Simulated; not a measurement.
# GdTaO4 (P2/c): the equilibrium volume, part 3 of 3

At what volume is GdTaO4 (P2/c) free of pressure?

DFT PBE, scalar-relativistic, plane waves, PAW.

## Step 4: Full relaxation

Input file input.yaml:

```yaml
crystal:
  lattice:
    - [5.1567475996, 0.0, 0.6010573258]
    - [0.0, 5.5939484151, 0.0]
    - [-0.0039221978, 0.0, 5.3845032156]
  atoms:
    - { symbol: Gd, position: [0.5, 0.2318905873, 0.25], spin: 7.5 }
    - { symbol: Gd, position: [0.5, 0.7681094127, 0.75], spin: 7.5 }
    - { symbol: Ta, position: [0.0, 0.6886975747, 0.25] }
    - { symbol: Ta, position: [0.0, 0.3113024253, 0.75] }
    - { symbol: O, position: [0.2275252267, 0.565800725, 0.4971674471] }
    - { symbol: O, position: [0.7724747733, 0.565800725, 0.0028325529] }
    - { symbol: O, position: [0.7724747733, 0.434199275, 0.5028325529] }
    - { symbol: O, position: [0.2275252267, 0.434199275, 0.9971674471] }
    - { symbol: O, position: [0.2479895644, 0.9081195279, 0.1051334953] }
    - { symbol: O, position: [0.7520104356, 0.9081195279, 0.3948665047] }
    - { symbol: O, position: [0.7520104356, 0.0918804721, 0.8948665047] }
    - { symbol: O, position: [0.2479895644, 0.0918804721, 0.6051334953] }
basis:
  ecutwfc: 420
kpoints:
  mp_grid: { grid: [4, 4, 4] }
hamiltonian:
  xc: pbe
scf:
  occupations: { method: gaussian, width: 0.02 }
  lower_state_search: "off"
output:
  forces: true
  stress: true
  eigenvalues: true
  populations: true
  hubbard: { sites: [{ species: Gd, l: f }] }
magnetization:
  spin_polarized: true
relax:
  adjacent_minimum: "off"
  f_tol: 0.005
  max_steps: 80
  cell: { stress_tol: 0.05 }
```

On the command line:

```bash
dft run input.yaml --threads 8 --pin off --max-ram 14336MiB --backend cpu --events-out ev --progress --plain --runs-dir out
```

What it wrote:

```text
Warning: RAYON_NUM_THREADS=8 ignored (pool sized by the plan → 8); use --threads N
Gd: projections on atomic orbitals take those of the free atom [Kr 4d10] 4f7 5s2 5p6 5d1 6s2, of charge +0.00 (hamiltonian.pseudopotentials.projection_atoms); the dataset's partial waves leave at most 2.5e-4 of an orbital's norm unspanned inside its sphere
Engine: dft, aarch64-unknown-linux-gnu
Pseudopotentials: kind: paw
Pseudopotential: Gd, paw, valence charge 18, recommended cutoff 420 eV (normal), Gd.paw
Pseudopotential: Ta, paw, valence charge 13, recommended cutoff 420 eV (normal), Ta.paw
Pseudopotential: O, paw, valence charge 6, recommended cutoff 420 eV (normal), O.paw
Functional definition: PBE
  parameter kappa = 0.804
  parameter beta = 0.06672455060314922
  exchange = pbe_x(kappa = kappa, mu = beta*pi^2/3)
  correlation = pbe_c(beta = beta)
Crystal: 12 atoms, lattice volume = 155.338 Å³
Basis set: ecut = 420 eV, 3023 PW (Γ), exchange–correlation on 72×80×72 points (8 copies of the dense FFT grid, shifted against one another)
Bands: 75, of which v1, the nominal top of the filled ones, is band 55 counted from 1 (54 counted from 0)
Symmetry: 4 space group operations
Space group: P2/c (ITA 13), of the structure as read, at distance tolerance 5.4e-5 Å
Magnetic group: BNS 13.65 (UNI 72), of the structure as read, at distance tolerance 5.4e-5 Å
k-points: 30 of 64
Non-local potential: Gd, projectors of the file, l = 0: 3, l = 1: 2, l = 2: 2, l = 3: 3
Non-local potential: Ta, projectors of the file, l = 0: 3, l = 1: 2, l = 2: 2, l = 3: 1
Non-local potential: O, projectors of the file, l = 0: 2, l = 1: 2, l = 2: 1
PAW form: soft (Blöchl's): semilocal exchange-correlation on the pseudo side does not see the compensation charge
PAW one-centre angular grid: Gd, 590 points (default); XC on 64 Gauss nodes
PAW one-centre angular grid: Ta, 590 points (default); XC on 64 Gauss nodes
PAW one-centre angular grid: O, 110 points (default); XC on 64 Gauss nodes
Initial density: superposition of atomic densities (chi_scale 0.1, normalization cell, long waves kept (reshape's long-wave potential 0.02 eV rms))
Starting moments: Σ|m| = 15 μB on 2 of 12 sites
Initial wavefunctions: pseudopotential atomic-orbital guess
Functional: x = pbe(κ = 0.804, μ = 0.2195149727645171), c = pbe(β = 0.06672455060314922)
SCF iter   1: F=—  HF=-43088.834075 eV  |F-HF|=—  |Δ(HF+E_count)|=         —  Δρ=3.70e-1 (↑1.79e-1 ↓3.70e-1)  dr2=5.61e2  dr2_m=2.05e1  M=5.799 μB ∫|m|=5.799 μB  β_m=0.03  ethr=3.10e-3  ⟨swp⟩=6.0  Hψ=17239  notcnv=0  defer=17
Mixer restart at iter 1: flushing history
preconditioner: auto → Kerker (q_TF=auto, 2.576 Å⁻¹)  [metal: Δε(μ)=0.005 eV  Ē_g=11.422 eV  σ=0.020 eV  W_gap=0.14  n_scr=42 (ndim 8)  ℏωp=28.3 eV  f_vac=0.000  D(μ)=22.14/eV (n_scr^D=342)]
spin=Collinear: Kerker preconditioning applied to the charge; magnetization (m = ρ↑ − ρ↓) channel mixes plain (no charge-response kernel on spin).
SCF iter   2: F=—  HF=-43082.825722 eV  |F-HF|=—  |Δ(HF+E_count)|=    6.01e0  Δρ=1.59e-1 (↑1.55e-1 ↓1.59e-1)  dr2=1.02e1  dr2_m=3.38e1  M=14.000 μB ∫|m|=14.049 μB  β_m=0.49  ethr=3.10e-3  ⟨swp⟩=3.4  Hψ=8929  notcnv=0  defer=546
Mixer restart at iter 2: flushing history
preconditioner: auto → Resta (q_TF=auto, 2.576 Å⁻¹)  ε∞=6.9  [insulator: Δε(μ)=0.947 eV  Ē_g=11.599 eV  σ=0.020 eV  W_gap=1.00  n_scr=42 (ndim 8)  ℏωp=28.3 eV  f_vac=0.000  D(μ)=0.00/eV (n_scr^D=0)  ε∞_Penn≈6.9]
spin=Collinear: Resta preconditioning applied to the charge; magnetization (m = ρ↑ − ρ↓) channel mixes plain (no charge-response kernel on spin).
SCF iter   3: F=—  HF=-43081.544092 eV  |F-HF|=—  |Δ(HF+E_count)|=    1.28e0  Δρ=9.32e-2 (↑8.70e-2 ↓9.32e-2)  dr2=6.88e0  dr2_m=1.05e1  M=14.000 μB ∫|m|=14.011 μB  β_m=0.56  ethr=3.10e-3  ⟨swp⟩=2.3  Hψ=9203  notcnv=0  defer=443
Mixer restart at iter 3: flushing history
SCF iter   4: F=—  HF=-43080.331974 eV  |F-HF|=—  |Δ(HF+E_count)|=    1.21e0  Δρ=5.20e-2 (↑4.58e-2 ↓5.20e-2)  dr2=4.52e0  dr2_m=2.67e0  M=14.000 μB ∫|m|=14.003 μB  β_m=0.74  ethr=3.10e-3  ⟨swp⟩=2.1  Hψ=6237  notcnv=0  defer=444
Mixer restart at iter 4: flushing history
SCF iter   5: F=—  HF=-43080.973973 eV  |F-HF|=—  |Δ(HF+E_count)|=   6.42e-1  Δρ=2.54e-2 (↑2.28e-2 ↓2.54e-2)  dr2=2.66e0  dr2_m=3.40e-1  M=14.000 μB ∫|m|=14.003 μB  β_m=0.30  ethr=3.10e-3  ⟨swp⟩=2.1  Hψ=4828  notcnv=0  defer=441
Mixer restart at iter 5: flushing history
spin-set hold released at iteration 5 (site moments contracting): the magnetisation degrees of freedom join the quasi-Newton model from the next iteration; the mixer history was flushed
SCF iter   6: F=—  HF=-43084.233496 eV  |F-HF|=—  |Δ(HF+E_count)|=    3.26e0  Δρ=1.96e-2 (↑1.69e-2 ↓1.96e-2)  dr2=1.35e0  dr2_m=1.97e-1  M=14.000 μB ∫|m|=14.004 μB  β_m=0.65  ethr=2.41e-3  ⟨swp⟩=1.9  Hψ=6327  notcnv=0  defer=440
SCF iter   7: F=—  HF=-43087.368388 eV  |F-HF|=—  |Δ(HF+E_count)|=    3.13e0  Δρ=3.82e-3 (↑3.82e-3 ↓3.08e-3)  dr2=7.77e-2  dr2_m=1.30e-3  M=14.000 μB ∫|m|=14.015 μB  β_m=0.72  ethr=1.22e-3  ⟨swp⟩=2.9  Hψ=8673  notcnv=0  defer=457
SCF iter   8: F=—  HF=-43087.378664 eV  |F-HF|=—  |Δ(HF+E_count)|=   1.03e-2  Δρ=2.52e-3 (↑2.52e-3 ↓2.23e-3)  dr2=3.12e-2  dr2_m=7.43e-5  M=14.000 μB ∫|m|=14.015 μB  β_m=0.76  ethr=7.07e-5  ⟨swp⟩=2.8  Hψ=7792  notcnv=0  defer=426
SCF iter   9: F=—  HF=-43087.381508 eV  |F-HF|=—  |Δ(HF+E_count)|=   2.84e-3  Δρ=1.12e-3 (↑9.78e-4 ↓1.12e-3)  dr2=8.88e-3  dr2_m=4.66e-5  M=14.000 μB ∫|m|=14.016 μB  β_m=0.77  ethr=2.84e-5  ⟨swp⟩=2.1  Hψ=7015  notcnv=0  defer=424
SCF iter  10: F=—  HF=-43087.382973 eV  |F-HF|=—  |Δ(HF+E_count)|=   1.46e-3  Δρ=3.41e-4 (↑3.41e-4 ↓3.35e-4)  dr2=1.06e-3  dr2_m=9.45e-7  M=14.000 μB ∫|m|=14.015 μB  β_m=0.89  ethr=8.07e-6  ⟨swp⟩=2.0  Hψ=6929  notcnv=0  defer=424
SCF iter  11: F=—  HF=-43087.383760 eV  |F-HF|=—  |Δ(HF+E_count)|=   7.87e-4  Δρ=2.80e-4 (↑2.80e-4 ↓2.71e-4)  dr2=4.04e-4  dr2_m=3.65e-6  M=14.000 μB ∫|m|=14.016 μB  β_m=0.78  ethr=9.63e-7  ⟨swp⟩=2.0  Hψ=7323  notcnv=0  defer=424
SCF iter  12: F=—  HF=-43087.383772 eV  |F-HF|=—  |Δ(HF+E_count)|=   1.25e-5  Δρ=4.75e-5 (↑4.75e-5 ↓4.53e-5)  dr2=1.60e-5  dr2_m=2.32e-7  M=14.000 μB ∫|m|=14.015 μB  β_m=0.84  ethr=3.67e-7  ⟨swp⟩=2.0  Hψ=7689  notcnv=0  defer=424
SCF iter  13: F=—  HF=-43087.383805 eV  |F-HF|=—  |Δ(HF+E_count)|=   3.31e-5  Δρ=2.27e-5 (↑2.27e-5 ↓2.08e-5)  dr2=2.97e-6  dr2_m=9.08e-9  M=14.000 μB ∫|m|=14.016 μB  β_m=0.92  ethr=1.45e-8  ⟨swp⟩=2.0  Hψ=7435  notcnv=0  defer=424
SCF iter  14: F=—  HF=-43087.383809 eV  |F-HF|=—  |Δ(HF+E_count)|=   4.18e-6  Δρ=1.51e-5 (↑1.51e-5 ↓1.36e-5)  dr2=1.21e-6  dr2_m=1.03e-8  M=14.000 μB ∫|m|=14.016 μB  β_m=0.81  ethr=2.70e-9  ⟨swp⟩=2.0  Hψ=7256  notcnv=0  defer=424
SCF iter  15: F=—  HF=-43087.383809 eV  |F-HF|=—  |Δ(HF+E_count)|=   8.91e-9  Δρ=4.78e-6 (↑4.78e-6 ↓4.60e-6)  dr2=2.11e-7  dr2_m=2.39e-10  M=14.000 μB ∫|m|=14.016 μB  β_m=0.86  ethr=1.10e-9  ⟨swp⟩=2.0  Hψ=7255  notcnv=0  defer=424
iter 16 did not close the SCF: its close was put off until two iterations running show no level that it waits for move by more than its bar (scf_convergence_deferred on its scf_iter line)
SCF iter  16: F=-43087.383810 eV  HF=-43087.383810 eV  |F-HF|=9.12e-9  |Δ(HF+E_count)|=   2.01e-7  Δρ=1.45e-6 (↑1.43e-6 ↓1.45e-6)  dr2=2.22e-8  dr2_m=2.05e-10  M=14.000 μB ∫|m|=14.016 μB  β_m=0.93  ethr=9.09e-11  ⟨swp⟩=13.1  Hψ=20464  notcnv=0
iter 17 did not close the SCF: its close was put off until two iterations running show no level that it waits for move by more than its bar (scf_convergence_deferred on its scf_iter line)
SCF iter  17: F=-43087.383810 eV  HF=-43087.383810 eV  |F-HF|=6.40e-10  |Δ(HF+E_count)|=   1.68e-8  Δρ=4.71e-7 (↑4.71e-7 ↓4.61e-7)  dr2=1.87e-9  dr2_m=1.27e-12  M=14.000 μB ∫|m|=14.016 μB  β_m=0.97  ethr=2.02e-11  ⟨swp⟩=1.0  Hψ=11997  notcnv=0
SCF iter  18: F=-43087.383810 eV  HF=-43087.383810 eV  |F-HF|=4.37e-10  |Δ(HF+E_count)|=   1.20e-9  Δρ=3.34e-7 (↑3.25e-7 ↓3.34e-7)  dr2=7.16e-10  dr2_m=6.85e-13  M=14.000 μB ∫|m|=14.016 μB  ethr=1.70e-12  ⟨swp⟩=1.0  Hψ=11420  notcnv=0
SCF 1 converged in 18 iterations: F = -43087.383810 eV  dr2 = 7.16e-10
relax step   1: F+E_penalty+E_count = -43087.38380971 eV  Δ(F+E_penalty+E_count) = +0.000e0 eV  max|allowed force component| = 2.274e-2 eV/Å  Δτ_max = 0.0000 Å  P = +0.046 GPa  Ω = 155.338 Å³  (18 SCF iters, dr2 threshold 1.00e-7 eV, accepted)
[... 15 lines left out ...]
relax step   2: F+E_penalty+E_count = -43087.38405222 eV  Δ(F+E_penalty+E_count) = -2.425e-4 eV  max|allowed force component| = 1.939e-2 eV/Å  Δτ_max = 0.0048 Å  P = -0.002 GPa  Ω = 155.279 Å³  energy of the carried Pulay correction = +2.264e-4 eV  (6 SCF iters, dr2 threshold 1.35e-7 eV, accepted)
[... 11 lines left out ...]
relax step   3: F+E_penalty+E_count = -43087.38421293 eV  Δ(F+E_penalty+E_count) = -1.607e-4 eV  max|allowed force component| = 6.324e-3 eV/Å  Δτ_max = 0.0025 Å  P = -0.002 GPa  Ω = 155.317 Å³  energy of the carried Pulay correction = +8.078e-5 eV  (6 SCF iters, dr2 threshold 4.80e-8 eV, accepted)
[... 10 lines left out ...]
relax step   4: F+E_penalty+E_count = -43087.38424611 eV  Δ(F+E_penalty+E_count) = -3.318e-5 eV  max|allowed force component| = 4.328e-3 eV/Å  Δτ_max = 0.0007 Å  P = +0.000 GPa  Ω = 155.313 Å³  energy of the carried Pulay correction = +9.567e-5 eV  (6 SCF iters, dr2 threshold 2.50e-9 eV, accepted)
[... 10 lines left out ...]
relax step   5: F+E_penalty+E_count = -43087.38438271 eV  Δ(F+E_penalty+E_count) = -1.366e-4 eV  max|allowed force component| = 4.300e-3 eV/Å  Δτ_max = 0.0000 Å  P = -0.000 GPa  Ω = 155.313 Å³  stress off target by 1.70e-2 GPa  SCF on the basis re-selected at this cell (its energy is not comparable with the rows above)  (5 SCF iters)
basis re-selected at this cell: Δ(F+E_penalty+E_count) = -1.366e-4 eV, ΔP = -0.001 GPa vs the last step (what re-selecting the basis moved, of the pressure what is left beyond the Pulay correction that the steps carried, after the strain that the cell walked since its last selection, with what the two solves' SCF thresholds leave and, on support functions, any second-order correction that the steps lacked; it is no measure of the basis error at this ecutwfc). This SCF's stress stands 1.70e-2 GPa from its target on what of the cell is left free (relax.cell.stress_tol is 5.00e-2 GPa) and its largest allowed force component is 4.30e-3 eV/Å (relax.f_tol is 5.00e-3 eV/Å): within both
SCF converged after 5 iterations
Magnetization: 14.0000 μB (62.0000 up, 48.0000 down)
Absolute magnetization: 14.0164 μB (∫|ρ↑−ρ↓|, with the PAW one-centre terms)
Spin contamination: 0.0132 ħ² per cell (⟨S²⟩ above its minimum at these occupations)
Per-site moments (μB) at R_I (Å): [(6.81476908270738, 0.9589307261010473), (6.81476908270738, 0.9589307261010468), (0.002212172595453965, 0.7761816485335409), (0.002212172595454404, 0.776181648533542), (0.0027105935202861114, 0.8253259762535989), (0.0027105935202862363, 0.8253259762535987), (0.0027105935202861083, 0.8253259762535985), (0.002710593520286553, 0.8253259762535987), (0.0027637263540547267, 0.7761816485335411), (0.0027637263540545853, 0.7761816485335409), (0.002763726354054536, 0.7761816485335421), (0.0027637263540545034, 0.776181648533542)]
Free energy (F): -43087.384383 eV
Harris-Foulkes:  -43087.384383 eV  (|F-HF|=2.18e-11)
Internal energy: -43087.384383 eV  (E = F + TS)
E sigma→0 (E₀):  -43087.384383 eV
Fermi energy:    11.790197 eV
--- Per-component energies (eV) ---
  E_band       = -336.955795
  E_kinetic    = 2935.513356
  E_local      = -8018.028315  (includes V_loc(G=0)·N_el)
  E_nonlocal   = 989.726696
  E_hartree    = 3072.344616
  E_xc         = -1496.049944
  E_vxc        = -1669.859940  (∫ρ·V_xc dr)
  E_paw        = -30956.729879  (= ΣΔE_a)
  E_vpaw       = -719.016592  (= ΣTr[D̂ρ^β])
  E_aug_tail   = 0.019866  (compensation charges beyond the density's cutoff)
  E_ewald      = -9614.180778
  E_smearing   = -0.000000  (= −TS)
  E_closure    = 0.000000  (closes the sum)
  Σ components = -43087.384383   (vs F -43087.384383, Δ=0.00e0)
--- Forces (eV/Å), atoms counted from 1 ---
  atom   1  Gd     0.00000000     0.00214271     0.00000000
  atom   2  Gd     0.00000000    -0.00214271     0.00000000
  atom   3  Ta     0.00000000     0.00396245     0.00000000
  atom   4  Ta     0.00000000    -0.00396245     0.00000000
  atom   5  O      0.00129713    -0.00216169    -0.00430027
  atom   6  O     -0.00129713    -0.00216169     0.00430027
  atom   7  O     -0.00129713     0.00216169     0.00430027
  atom   8  O      0.00129713     0.00216169    -0.00430027
  atom   9  O     -0.00171410     0.00042694     0.00097772
  atom  10  O      0.00171410     0.00042694    -0.00097772
  atom  11  O      0.00171410    -0.00042694    -0.00097772
  atom  12  O     -0.00171410    -0.00042694     0.00097772
  max |Σ_I F_I| component: 4.34e-19 eV/Å
--- Stress (GPa, compression-positive) ---
        0.011885       0.000000       0.009439
        0.000000      -0.012527       0.000000
        0.009439       0.000000      -0.000629
  P = ⅓ Tr σ = -0.0004 GPa (-0.004 kbar)
--- Band table (eV; the first three rows and the last of 60) ---
  k-point 0 ↑: bands = ["-56.9691", "-56.9634", "-32.1824", "-32.1591", "-23.6639", "-23.6290", "-23.5802", "-23.5435", "-23.5149", "-23.4972", "-10.1197", "-10.0767", "-10.0508", "-9.6983", "-9.6205", "-9.5505", "-7.3181", "-6.2721", "-6.1611", "-6.0104", "-5.7032", "-5.4462", "-5.2002", "-5.1401", "5.3085", "5.4754", "5.7355", "5.8652", "6.0234", "6.1262", "7.2043", "7.2953", "7.3431", "7.5037", "7.6457", "7.8294", "7.8549", "8.0231", "8.0925", "8.1198", "8.1241", "8.1828", "8.2549", "8.2609", "8.2750", "8.3074", "8.3598", "8.4911", "8.5218", "8.5376", "8.6631", "8.6855", "8.8132", "8.8324", "8.8551", "9.1719", "9.5211", "9.6906", "9.8022", "10.0174", "10.1042", "10.1241", "14.5788", "14.5957", "14.8569", "15.1028", "15.2740", "15.5811", "15.6764", "16.4324", "16.8826", "16.8973", "17.2498", "17.6658", "17.7046"]
[... 3 lines left out ...]
--- Relaxed structure (4 steps of the walk, 4 accepted, 1 SCFs on fresh bases) ---
  F+E_penalty+E_count = -43087.38438271 eV   max|allowed force component| = 4.300e-3 eV/Å   (the final SCF, on the basis selected at the relaxed cell)
  cell:  # Å, volume = 155.3130 Å³
    - [5.161609098574653, -1.5190465410172216e-18, 0.6056181107573891]
    - [-1.6187040830602822e-18, 5.587613220289224, -2.499255717458458e-19]
    - [0.0007525334543603233, -2.39433056536113e-19, 5.3852220893494644]
  atoms:
    - { symbol: Gd, position: [0.5, 0.23227691165240308, 0.24999999999999992] }
    - { symbol: Gd, position: [0.49999999999999983, 0.7677230883475972, 0.7499999999999998] }
    - { symbol: Ta, position: [6.776263578034403e-21, 0.6890286972720839, 0.25] }
    - { symbol: Ta, position: [1.2197274440461925e-19, 0.3109713027279163, 0.7499999999999998] }
    - { symbol: O, position: [0.22743593891387606, 0.5659831877833598, 0.4968230900051869] }
    - { symbol: O, position: [0.772564061086124, 0.5659831877833598, 0.003176909994813168] }
    - { symbol: O, position: [0.772564061086124, 0.4340168122166403, 0.503176909994813] }
    - { symbol: O, position: [0.227435938913876, 0.4340168122166403, 0.9968230900051868] }
    - { symbol: O, position: [0.2480044765799454, 0.9085310482260003, 0.10496875523183671] }
    - { symbol: O, position: [0.7519955234200547, 0.9085310482260003, 0.3950312447681632] }
    - { symbol: O, position: [0.7519955234200547, 0.09146895177399927, 0.8950312447681633] }
    - { symbol: O, position: [0.24800447657994543, 0.09146895177399927, 0.6049687552318367] }
--- Löwdin populations: 12 sites ---
  site symbol       q [e]    m [muB]
     0     Gd     16.9394     6.9547
     1     Gd     16.9394     6.9547
     2     Ta     11.2842     0.0052
     3     Ta     11.2842     0.0052
     4      O      6.6894     0.0082
     5      O      6.6894     0.0082
     6      O      6.6894     0.0082
     7      O      6.6894     0.0082
     8      O      6.6097     0.0103
     9      O      6.6097     0.0103
    10      O      6.6097     0.0103
    11      O      6.6097     0.0103
  spilling = 0.003239 (of n_electrons = 110.000000)
--- Occupation matrices: 2 shells (Löwdin-built; ε = 2.00e-2, provisional) ---
  Gd0 f_4F: site group C2 (2)
  Gd0 f_4F up     Tr n = 6.9953  λ = 0.999 0.999 0.999 0.999 1.000 1.000 1.000  [7× z3 0.14 B(0.57)]
  Gd0 f_4F dn     Tr n = 0.1198  λ = 0.009 0.010 0.013 0.014 0.018 0.023 0.033  [7× z3 0.14 B(0.57)]
  Gd1 f_4F: site group C2 (2)
  Gd1 f_4F up     Tr n = 6.9953  λ = 0.999 0.999 0.999 0.999 1.000 1.000 1.000  [7× z3 0.14 B(0.57)]
  Gd1 f_4F dn     Tr n = 0.1198  λ = 0.009 0.010 0.013 0.014 0.018 0.023 0.033  [7× z3 0.14 B(0.57)]
  Tr n, λ and their labels are of the run-group-symmetrised matrices; stabiliser: 4 of 8 elements of G0×{1,Θ} (closed), max defect 9.0e-16 at τ = 4.2e-3
```

It took 52 s on 8 threads of Arm Neoverse V1, shared host; peak memory 1.2 GiB.

The steps of the relaxation:

```csv
step,energy from step 1 (meV/atom),largest force component (eV/Å),pressure (GPa),volume (Å³/atom)
1,0.0,0.023,0.05,12.945
2,0.0,0.019,0.00,12.940
3,0.0,0.006,0.00,12.943
4,0.0,0.004,0.00,12.943
5,0.0,0.004,0.00,12.943
```

Step 1 is the start. Step 5 repeats the geometry before it on a plane-wave basis chosen anew for the final cell, which leaves the energy as it was.

In short: volume 12.943 Å³/atom, pressure 0.00 GPa, mesh gap 3.33 eV, spin moments in the atoms' spheres Gd 6.81 μB.

## Step 5: Pressure against volume so far

```csv
step,level,mesh,relaxed,volume (Å³/atom),pressure (GPa)
2,PBE,4×4×4,nothing,12.740,3.94
3,PBE,4×4×4,all,12.945,0.05
4,PBE,4×4×4,all,12.943,0.00
```

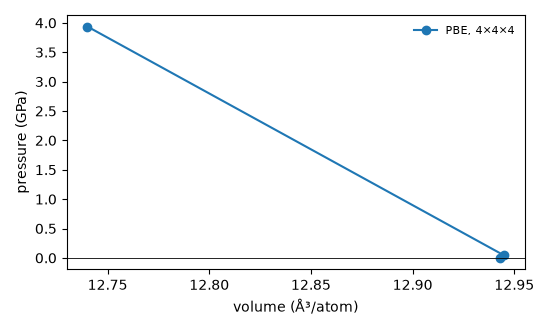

Pressure against volume, run by run.

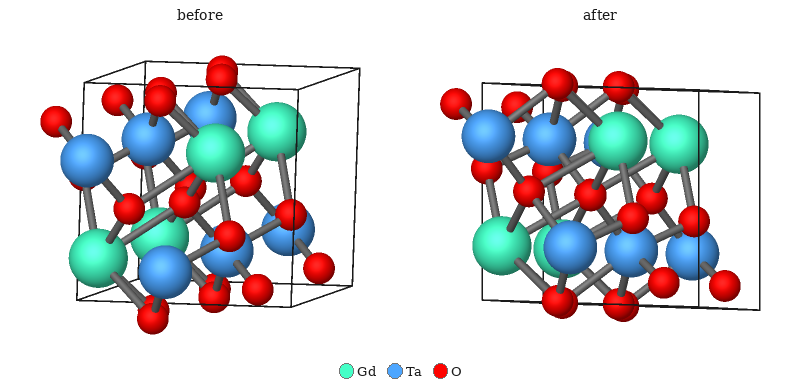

Before and after, drawn at the same scale.

The cell before and after:

| cell as typed | before | after | change |
| --- | --- | --- | --- |
| a (Å) | 5.185 | 5.197 | +0.2 % |
| b (Å) | 5.524 | 5.588 | +1.1 % |
| c (Å) | 5.374 | 5.385 | +0.2 % |
| β (°) | 96.69 | 83.30 | -13.39° |
| volume (Å³/atom) | 12.740 | 12.943 | +1.6 % |
| shortest distance (Å) | 1.940 | 1.882 | -3.0 % |
| space group | P2/c | P2/c | same |

## Step 6: Results

This closing draws on all 3 parts. Changes of volume or cell count from the first structure of part 1.

| quantity | value |
| --- | --- |
| volume | 12.943 Å³/atom |
| pressure | 0.00 GPa |
| conventional cell | a = 5.197 Å, b = 5.588 Å, c = 5.385 Å, α = 90.00°, β = 96.70°, γ = 90.00° |
| gap on the mesh | 3.33 eV |
| spin moments in spheres | Gd 6.81 μB |

From the first run shown, the volume went from 12.74 to 12.94 Å³/atom (+1.6 %) in 3 runs, where the pressure is zero within 0.01 GPa. No U or exact exchange acts on the open f shell of Gd, so the gap holds for this level alone and is likely too small. Spin–orbit coupling is left out, though the cell holds Ta; in elements this heavy it can shift levels and gaps by tenths of an eV.
